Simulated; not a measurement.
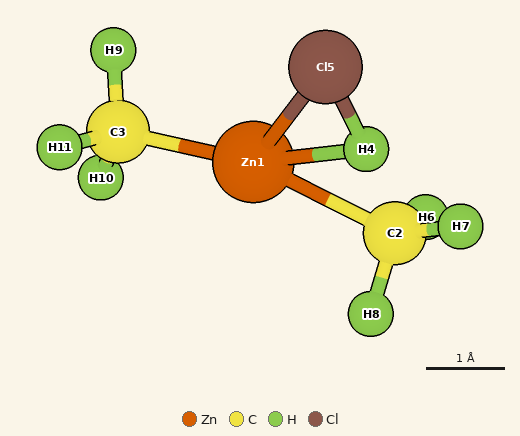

Fig. 1: The input geometry (ball-and-stick view, seen at a tilt; atoms are numbered from 1 in the order of the input). Sticks mark near contacts.

## Run report: C2H7ClZn, single-point calculation

C2H7ClZn, computed with RKS PBE0-D4/def2-TZVPP.

The geometry is a transition state. The reaction was set up to form Zn1–Cl5 and C2–H4 and to break Zn1–C2 and H4–Cl5 (atoms counted from 1 in the order of the input); sticks are drawn by distance alone. The geometry comes from this level: PBE0-D4/def2-TZVP.

### Input file
```yaml
crystal:
  periodic: [false, false, false]
  atoms:
    - {symbol: Zn, position_ang: [-0.186737, -0.166981, -0.084165]}
    - {symbol: C, position_ang: [1.343360, 1.071081, 0.528546]}
    - {symbol: C, position_ang: [-1.020633, -1.700202, -0.921078]}
    - {symbol: H, position_ang: [-0.126159, 1.464542, 0.867942]}
    - {symbol: Cl, position_ang: [-1.587986, 1.676492, 1.098343]}
    - {symbol: H, position_ang: [1.831630, 1.270388, -0.429837]}
    - {symbol: H, position_ang: [1.386387, 2.014592, 1.084037]}
    - {symbol: H, position_ang: [1.948595, 0.363501, 1.102747]}
    - {symbol: H, position_ang: [-1.720549, -1.364639, -1.689149]}
    - {symbol: H, position_ang: [-0.285923, -2.362006, -1.382361]}
    - {symbol: H, position_ang: [-1.581886, -2.266668, -0.175025]}
basis:
  gaussian: {orbitals: def2-TZVPP}
hamiltonian: {xc: pbe0, dispersion: d4}
output: {orbitals: {seedname: orbitals}}
```

Machine: 8 threads of Arm Neoverse V1, 23 GiB of memory available, shared host.

Run as:
```bash
dft run in.yaml --threads 8 --pin off --events-out ev --progress --plain --max-ram 19148MiB
```

### What the program printed
```
Functional definition: PBE0
  name "PBE0"
  cite "Adamo & Barone, J. Chem. Phys. 110, 6158 (1999) doi:10.1063/1.478522"
  cite "Perdew, Burke & Ernzerhof, Phys. Rev. Lett. 77, 3865 (1996) doi:10.1103/PhysRevLett.77.3865"
  parent pbe
  parameter a = 0.25
  parameter kappa = 0.804
  parameter beta = 0.06672455060314922
  exchange = (1 - a)*pbe_x(kappa = kappa, mu = beta*pi^2/3) + a*exact_x
  correlation = pbe_c(beta = beta)
1682 factors; their error is unknown
mean field evaluation 1: about -63105.7499 eV, gradient 7.9e1 eV
mean field evaluation 2: about -63096.8573 eV, gradient 1.1e2 eV
mean field evaluation 4: about -63117.8712 eV, gradient 5.7e0 eV
mean field evaluation 8: about -63117.9235 eV, gradient 2.6e-1 eV
mean field evaluation 16: about -63118.0313 eV, gradient 2.9e-4 eV
mean field -63118.03126220 eV, -2319.5448659478 hartree, gradient 5.8e-5 eV, S^2 0.000000; 0 other end points of the search recorded, 0 dependent functions left out
reference -63118.03129719 eV, -2319.5448672335 hartree; 33, 33 occupied and 233, 233 virtual orbitals, 1682 factors
Total energy: -63118.19816666 eV, -2319.5509995734 hartree
```

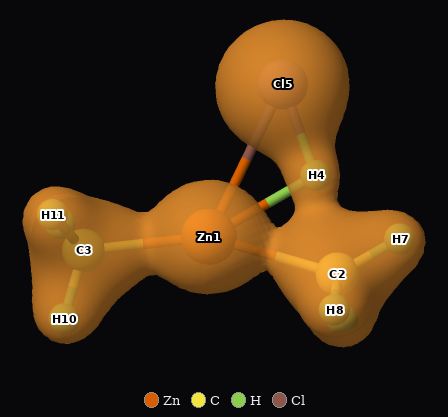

Fig. 2: Isosurface of the electron density at 0.5 e/Å³ (orange), seen face on. At this value the surface is in one piece. It is pinched off along the Zn–Cl (2.60 Å) contacts. On the grid the lowest density along these lines, outside the cores, is 0.78 e/Å³ (C–Zn, 1.94 Å), 0.25 e/Å³ (Zn–Cl, 2.60 Å), 1.9 e/Å³ (C–H, 1.09 Å) and 0.58 e/Å³ (C–Zn, 2.06 Å).

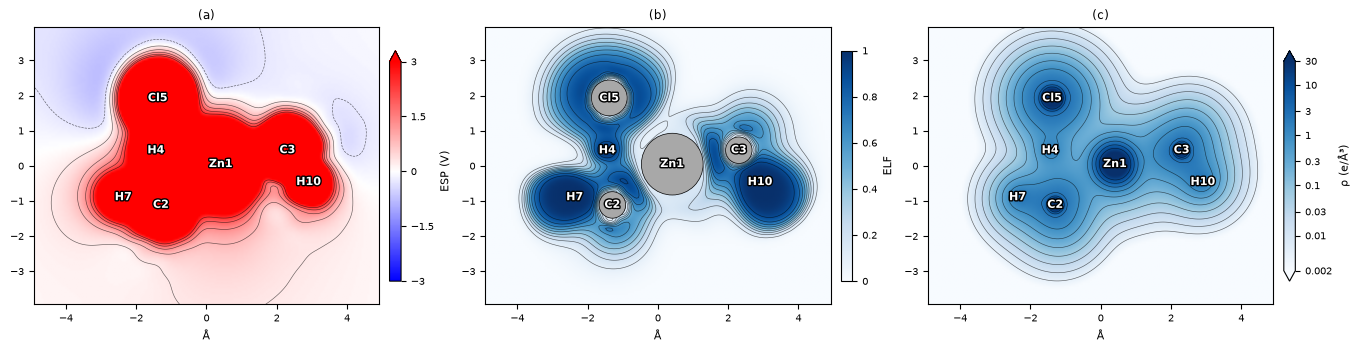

Fig. 3: (a) molecular electrostatic potential; (b) electron localisation function; (c) electron density on the plane of atoms C2, Zn1 and C3. Grey discs, where drawn, cover atomic cores. Atoms in the plane: Zn, C, H and Cl. C–Zn (1.94 Å): ρ at the midpoint is about 0.78 e/Å³; the ELF peaks at about 0.90 in the valence shell of C, 0.7 Å from its nucleus, and is about 0.40 at the midpoint. C–H (1.09 Å): ρ at the midpoint is about 1.9 e/Å³; the ELF climbs to about 1 towards the hydrogen, as it does in any bond to H; a covalent bond by its length. Cl–H (1.49 Å): ρ at the midpoint is about 1.5 e/Å³, with its minimum of 1 e/Å³ about 1.1 Å from Cl; the ELF climbs to about 0.95 towards the hydrogen.

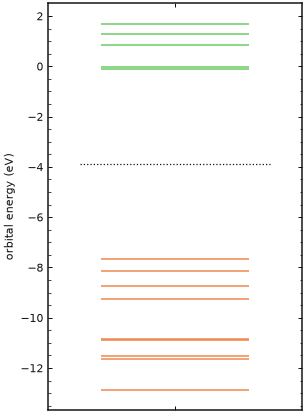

Fig. 4: Orbital energies near the frontier; the dotted line parts filled from empty levels, and levels within 0.02 eV of each other stand side by side. Highest filled −7.68 eV, lowest empty −0.10 eV, 7.58 eV apart.

### Results in brief

| quantity | value |
| --- | --- |
| outcome | converged |
| total energy | −63118.1982 eV |
| mean-field energy | −63118.0313 eV |
| dispersion energy | −0.1669 eV |
| SCF solution under orbital rotations | stable |
| HOMO | −7.68 eV |
| LUMO | −0.10 eV |
| wall time | 2.5 s (CPU time 17 s) |
| peak memory | 0.82 GiB |
